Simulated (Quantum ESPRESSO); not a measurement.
# Counting the atoms in a cell of PrNiC₂

PrNiC₂, orthorhombic, space group Amm2 (No. 38), with a = 3.814 Å, b = 4.527 Å and c = 6.131 Å. This is the relaxed structure, by PBEsol+U in Quantum ESPRESSO.

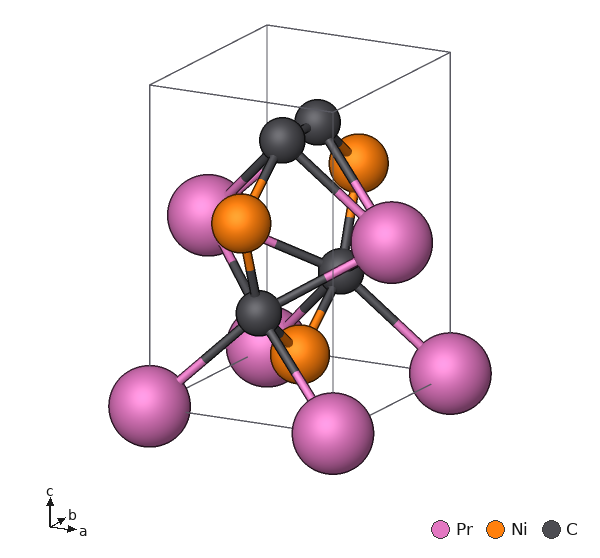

An atom on a face belongs half to this cell, one on an edge a quarter and one at a corner an eighth, since the neighbouring cells share it. That gives:

| element | place | drawn | share of each | atoms |
| --- | --- | --- | --- | --- |
| Pr | on an edge | 4 | 1/4 | 1 |
| Pr | on a face | 2 | 1/2 | 1 |
| Ni | on a face | 2 | 1/2 | 1 |
| Ni | inside | 1 | 1 | 1 |
| C | inside | 4 | 1 | 4 |

So the cell holds 2 Pr, 2 Ni and 4 C, which is two formula units of PrNiC₂.

Its volume is 105.86 Å³ and the atoms in it weigh 447.25 u, so the density is 447.25 × 1.6605 / 105.86 = 7.02 g/cm³.

Measured cost: 9.3 min on 4 MPI ranks of Intel Xeon 6975P-C (Granite Rapids), shared host (Quantum ESPRESSO's pw.x, cell relaxation, PBEsol+U, spin-polarised, PrNiC2, 4 atoms, k-mesh 8×8×8, cutoff 1333.4 eV).

[This study's Quantum ESPRESSO runs used version 7.5.]
